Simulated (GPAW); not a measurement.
# MoS₂ and MoTe₂ side by side

MoS₂ and MoTe₂ in single layers of one structure, both computed with PBE in GPAW. They differ in one element alone, S and Te, which stand in one column of the periodic table. Each panel has its zero at its own valence-band top.

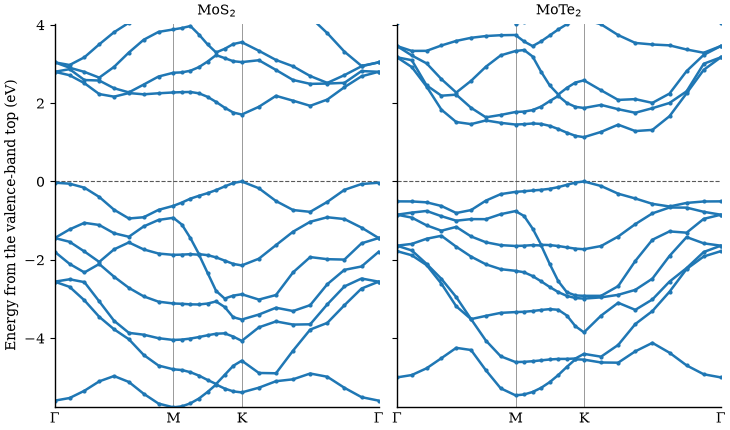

```
compound  a (Å)  gap on the path (eV)    kind  valence top  conduction bottom
    MoS₂   3.17                  1.71  direct            K                  K
   MoTe₂   3.52                  1.13  direct            K                  K
```

From MoS₂ to MoTe₂ the gap falls, from 1.71 to 1.13 eV. Both gaps are direct on this path. Spin–orbit coupling is left out, which matters most for the heaviest of them.

Measured cost of this study's runs, whether or not they are used above (GPAW, PBE, 3 atoms, cutoff 450 eV), on shared hosts:

| run | formula | k-mesh | hardware | wall time |
| --- | --- | --- | --- | --- |
| SCF | MoS2 | 12×12×1 | 4 MPI ranks of Arm Neoverse V2 | 6.7 s |
| bands | MoS2 | – | 4 MPI ranks of Arm Neoverse V2 | 7.2 s |
| SCF | Te2Mo | 12×12×1 | 4 MPI ranks of Arm Neoverse V1 | 11 s |
| bands | Te2Mo | – | 4 MPI ranks of Arm Neoverse V1 | 11 s |

Each time is that of one step. Some steps read the files of earlier runs, which need not all be listed here.
